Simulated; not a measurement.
# How CdO expands on heating

Monteponite (CdO, space group Fm3̄m, No. 225), a = 4.690 Å. Computed with PBEsol phonons in the quasi-harmonic approximation.

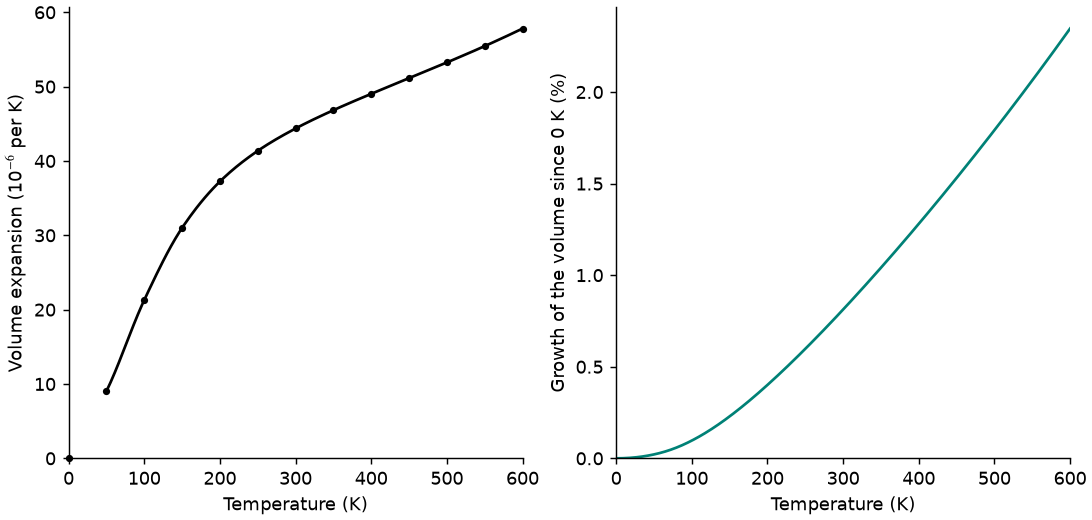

At 300 K the volume grows by 44.4 × 10⁻⁶ per kelvin, which is 14.8 × 10⁻⁶ for a length. From 0 to 600 K the volume grows by 2.35 % in all. The quasi-harmonic approximation behind this lets the phonons depend on the volume and on nothing else, which fails near melting.

Wall times in the study that this comes from, which may hold more runs than are used here (unnamed code, PBEsol, CdO, 2 atoms), all on 8 threads of Arm Neoverse V1, shared host:

| run | k-mesh | cutoff | q-mesh | runs | wall time |
| --- | --- | --- | --- | --- | --- |
| SCF | 6×6×6 | 420 eV | – | 1 | 0.33 s |
| cell relaxation | 16×16×16 | 420 eV | – | 2 | 2.2 to 2.5 s each |
| DFPT phonons and thermal expansion | 16×16×16 | 487.2 eV | 4×4×4 | 1 | 31 min |
